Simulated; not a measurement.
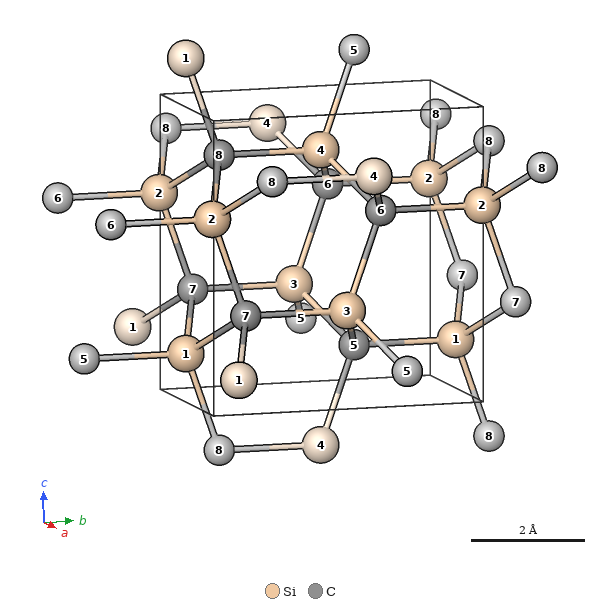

Fig. 1: The structure as given in the input (ball-and-stick view of the cell of the calculation, seen slightly off an axis; neighbours outside the cell are drawn fainter; atoms are numbered from 1 in the order of the input). An atom can appear more than once, as a periodic image. Near neighbours in the periodic cell (some may lie outside the picture): Si has 4 C at 1.88 to 1.90 Å; C has 4 Si at 1.88 to 1.90 Å.

## SiC: single-point calculation

SiC (8 atoms in the cell), computed with DFT r2SCAN, scalar-relativistic, plane waves, PAW, no spin polarisation.

The structure derives from an entry of the Crystallography Open Database. It belongs to a series of runs on one base structure; here: the relaxed cell repeated 2 times. Figures and captions count atoms from 1; the log counts them from 0 in places.

### Log
```
Engine: dft, x86_64-unknown-linux-gnu
Pseudopotentials: kind: paw
Pseudopotential: Si, paw, valence charge 4, recommended cutoff 500 eV (meta_gga), Si.paw
Pseudopotential: C, paw, valence charge 4, recommended cutoff 500 eV (meta_gga), C.paw
Functional definition: r2SCAN
  parameter k0 = 0.174
  parameter k1 = 0.065
  parameter a1 = 4.9479
  exchange = r2scan_x(k0 = k0, k1 = k1, a1 = a1)
  correlation = r2scan_c
Crystal: 8 atoms, lattice volume = 82.687 Å³
Basis set: ecut = 500 eV, 2151 PW (Γ), exchange–correlation on 96×160×160 points (64 copies of the dense FFT grid, shifted against one another)
Bands: 24, of which v1, the nominal top of the filled ones, is band 16 counted from 1 (15 counted from 0)
Symmetry: 8 space group operations
Space group: P63mc (ITA 186), of the structure as read, at distance tolerance 4.4e-5 Å
k-points: 60 of 192 (time reversal used)
Non-local potential: Si, projectors of the file, l = 0: 2, l = 1: 2, l = 2: 2
Non-local potential: C, projectors of the file, l = 0: 2, l = 1: 2, l = 2: 1
PAW form: soft (Blöchl's): semilocal exchange-correlation on the pseudo side does not see the compensation charge
PAW frozen core: Si, regenerated for the run's functional (the file was generated under x = pbe(κ = 0.804, μ = 0.2195149727645171), c = pbe(β = 0.06672455060314922))
PAW frozen core: C, regenerated for the run's functional (the file was generated under x = pbe(κ = 0.804, μ = 0.2195149727645171), c = pbe(β = 0.06672455060314922))
PAW one-centre angular grid: Si, 302 points (default); XC on 160 Gauss nodes
PAW one-centre angular grid: C, 302 points (default); XC on 239 of its mesh's 2573 points in the sphere
Initial density: superposition of atomic densities (neutral atoms: chi_scale 0, normalization atom), corrected by the library's trained network
Initial wavefunctions: pseudopotential atomic-orbital guess
Functional: x = r2scan, c = r2scan; τ floored in thin density (d = 2e-4 eV/Å³)
SCF iter   1: F=—  HF=-3565.123658 eV  |F-HF|=—  |Δ(HF+E_count)|=         —  Δρ=5.83e-3  dr2=1.81e-2  dr2_τ=7.81e-1  ethr=1.77e-3  ⟨swp⟩=6.5  Hψ=8240  notcnv=0  defer=12
preconditioner: auto → none  [insulator: Δε(μ)=2.683 eV  Ē_g=12.754 eV  σ=0.050 eV  W_gap=1.00  n_scr=10 (ndim 8)  ℏωp=23.1 eV  f_vac=0.000  D(μ)=0.00/eV (n_scr^D=0)  ε∞_Penn≈4.3]
SCF iter   2: F=—  HF=-3565.302973 eV  |F-HF|=—  |Δ(HF+E_count)|=   1.79e-1  Δρ=4.04e-3  dr2=7.29e-3  dr2_τ=1.36e-4  ethr=5.65e-5  ⟨swp⟩=2.0  Hψ=3169  notcnv=0  defer=191
SCF iter   3: F=—  HF=-3565.302793 eV  |F-HF|=—  |Δ(HF+E_count)|=   1.80e-4  Δρ=1.33e-3  dr2=1.33e-3  dr2_τ=2.25e-5  ethr=2.28e-5  ⟨swp⟩=2.0  Hψ=2448  notcnv=0  defer=131
automatic band count: iteration 3 solves 23 bands in place of 24: the levels show a gap, and the empty bands left out lie too high to hold charge; the band table lists the bands solved (type scf.n_extra_bands for more)
SCF iter   4: F=—  HF=-3565.302891 eV  |F-HF|=—  |Δ(HF+E_count)|=   9.76e-5  Δρ=2.10e-4  dr2=2.12e-5  dr2_τ=6.47e-6  ethr=4.15e-6  ⟨swp⟩=2.0  Hψ=2160  notcnv=0  defer=131
SCF iter   5: F=—  HF=-3565.302889 eV  |F-HF|=—  |Δ(HF+E_count)|=   2.00e-6  Δρ=7.34e-5  dr2=2.75e-6  dr2_τ=8.16e-8  ethr=6.63e-8  ⟨swp⟩=2.0  Hψ=2181  notcnv=0  defer=131
SCF iter   6: F=—  HF=-3565.302890 eV  |F-HF|=—  |Δ(HF+E_count)|=   9.58e-7  Δρ=1.73e-5  dr2=1.55e-7  dr2_τ=2.12e-9  ethr=8.61e-9  ⟨swp⟩=2.0  Hψ=2209  notcnv=0  defer=131
SCF iter   7: F=-3565.302890 eV  HF=-3565.302890 eV  |F-HF|=2.78e-10  |Δ(HF+E_count)|=   4.53e-8  Δρ=3.79e-6  dr2=8.90e-9  dr2_τ=9.26e-11  ethr=3.13e-10  ⟨swp⟩=8.9  Hψ=6081  notcnv=0
SCF 1 converged in 7 iterations: F = -3565.302890 eV  dr2 = 8.90e-9
  greatest PAW one-centre occupation: 0.659 electrons in one spin orbital (limit 2), on the C atom at site 5 (counted from 0), in its partial waves of l = 0
```

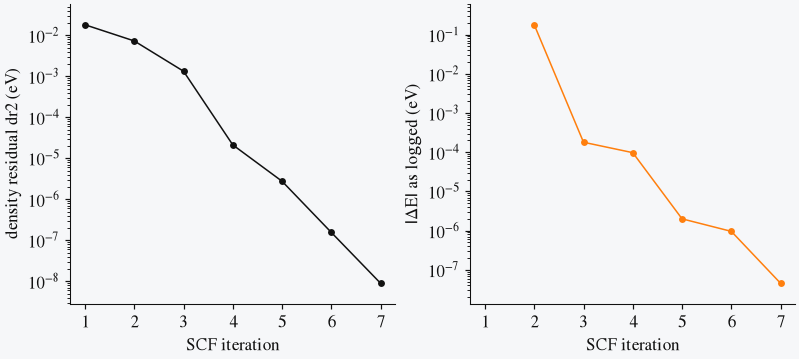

Fig. 2: Convergence of the self-consistent field: density residual dr2 and size of the energy change against the SCF iteration. The residual falls at every step.

```
SCF converged after 7 iterations
Free energy (F): -3565.302890 eV
Harris-Foulkes:  -3565.302890 eV  (|F-HF|=2.78e-10)
Internal energy: -3565.302890 eV  (E = F + TS)
E sigma→0 (E₀):  -3565.302890 eV
Fermi energy:    10.884080 eV
--- Per-component energies (eV) ---
  E_band       = 102.383025
  E_kinetic    = 544.473387
  E_local      = -417.907777  (includes V_loc(G=0)·N_el)
  E_nonlocal   = 201.367821
  E_hartree    = 131.738796
  E_xc         = -405.573232
  E_vxc        = -474.764668  (∫ρ·V_xc dr)
  E_paw        = -2481.139901  (= ΣΔE_a)
  E_vpaw       = -36.549516  (= ΣTr[D̂ρ^β])
  E_aug_tail   = 0.000033  (compensation charges beyond the density's cutoff)
  E_vtau       = 22.284910  (kinetic-family band-sum trace: ∫τ·v_τ [+ j·A + Jᵃ·Aᵃ] dr)
  E_ewald      = -1137.857190
  E_core_change = -0.404827  (= ΣΔE_core)
  E_smearing   = -0.000000  (= −TS)
  E_closure    = -0.000000  (closes the sum)
  Σ components = -3565.302890   (vs F -3565.302890, Δ=0.00e0)
--- Forces (eV/Å), atoms counted from 1 ---
  atom   1  Si     0.00000000    -0.00012229    -0.00065837
  atom   2  Si     0.00000000    -0.00012229    -0.00065837
  atom   3  Si    -0.00000000     0.00012229    -0.00065837
  atom   4  Si    -0.00000000     0.00012229    -0.00065837
  atom   5  C      0.00000000    -0.00029708     0.00065889
  atom   6  C      0.00000000    -0.00029708     0.00065889
  atom   7  C     -0.00000000     0.00029708     0.00065889
  atom   8  C     -0.00000000     0.00029708     0.00065889
  max |Σ_I F_I| component: 2.07e-6 eV/Å
--- Stress (GPa, compression-positive) ---
        0.038693       0.000000       0.000000
        0.000000       0.019971       0.000000
        0.000000       0.000000       0.008366
  P = ⅓ Tr σ = 0.0223 GPa (0.223 kbar)
--- Band table (eV; the first three rows and the last of 60) ---
  k-point 0: bands = ["-6.8289", "-3.4328", "-3.2012", "-1.9344", "0.5332", "1.4605", "2.9798", "3.9054", "6.0511", "6.1662", "8.1442", "8.1443", "8.2718", "9.4137", "9.5269", "9.5270", "12.7481", "14.1808", "14.8933", "16.2766", "16.7182", "16.7183", "16.9839"]
  k-point 1: bands = ["-6.5486", "-4.4655", "-2.9664", "-1.6865", "0.7904", "1.6578", "3.1458", "4.2780", "6.2722", "6.7302", "7.1620", "7.6946", "8.4448", "8.5176", "9.2146", "9.3605", "13.0987", "14.5716", "15.2759", "16.5010", "16.9805", "17.1905", "17.2615"]
  k-point 2: bands = ["-5.7279", "-5.7279", "-2.3262", "-2.3262", "1.4925", "1.4925", "4.2382", "4.2382", "6.4230", "6.4230", "6.8871", "6.8871", "8.4792", "8.4792", "8.8919", "8.8919", "14.0658", "14.0658", "15.8859", "15.8859", "17.3663", "17.3663", "17.7372"]
  k-point 59: bands = ["-2.5671", "-2.5671", "-2.5671", "-2.5671", "0.9850", "0.9850", "0.9850", "0.9850", "6.9688", "6.9688", "6.9688", "6.9688", "7.0879", "7.0879", "7.0879", "7.0879", "13.2393", "13.2393", "13.2393", "13.2393", "15.3155", "15.3155", "15.3155"]
```

This output came from the following input.

### Input
```yaml
crystal:
  lattice:
    - [-3.0751950076, 0.0, 0.0]
    - [0.0, 0.0, -5.0481668526]
    - [1.0e-10, -5.3263939964, 0.0]
  atoms:
    - { symbol: Si, position: [0.5, 0.9953971172, 0.1666666667] }
    - { symbol: Si, position: [0.0, 0.9953971172, 0.6666666667] }
    - { symbol: Si, position: [0.0, 0.4953971172, 0.3333333333] }
    - { symbol: Si, position: [0.5, 0.4953971172, 0.8333333333] }
    - { symbol: C, position: [0.5, 0.6196028828, 0.1666666667] }
    - { symbol: C, position: [0.0, 0.6196028828, 0.6666666667] }
    - { symbol: C, position: [0.0, 0.1196028828, 0.3333333333] }
    - { symbol: C, position: [0.5, 0.1196028828, 0.8333333333] }
basis:
  ecutwfc: 500
kpoints:
  mp_grid: { grid: [8, 6, 4] }
hamiltonian:
  xc: r2scan
scf:
  occupations: { method: gaussian, width: 0.05 }
output:
  forces: true
  stress: true
  eigenvalues: true
```

Launched with:
```bash
dft run input.yaml --threads 2 --pin off --max-ram 5120MiB --backend cpu --events-out ev --progress --plain --runs-dir out
```

### Key numbers

```json
{"quantity": "outcome", "value": "converged"}
{"quantity": "space group (tolerance 0.01 Å)", "value": "P6₃mc (186)"}
{"quantity": "electrons treated", "value": "32"}
{"quantity": "free energy", "value": "−3565.3029 eV"}
{"quantity": "Fermi energy", "value": "10.884 eV"}
{"quantity": "gap on the k-point mesh", "value": "2.71 eV"}
{"quantity": "pressure", "value": "0.02 GPa"}
{"quantity": "largest force (length of the vector)", "value": "0.001 eV/Å"}
{"quantity": "hardware", "value": "2 threads of Intel Xeon (Granite Rapids), 192 GiB of memory available, shared host"}
{"quantity": "wall time", "value": "5.6 s (CPU time 11 s)"}
{"quantity": "peak memory", "value": "0.53 GiB"}
```
